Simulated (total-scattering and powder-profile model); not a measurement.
# GeAs: how vibrations blur the distances

GeAs (space group P1̄, No. 2), a = 3.788 Å, b = 8.468 Å, c = 9.823 Å, α = 75.1°, β = 90.0° and γ = 77.1° (computed by DFT). G(r) was computed for neutrons from the same positions with three strengths of thermal motion, and cut at Q = 35 Å⁻¹.

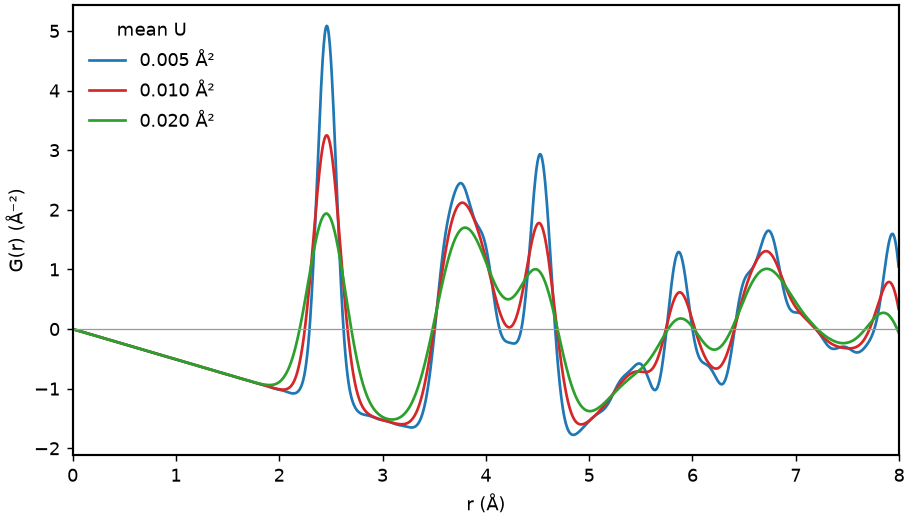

The highest peak shown, at 2.46 Å, sinks from 5.1 to 1.9 Å⁻² as the mean square displacement of the atoms (along one direction) goes from 0.005 to 0.020 Å². A pair's distance spreads by the displacements of both atoms, so its peak has the variance Uᵢ + Uⱼ; the number of pairs, and with it the area, stays. The model lets near neighbours move partly together, which keeps the first peaks sharper than the far ones. Whether GeAs takes this structure at room conditions isn't tested here.
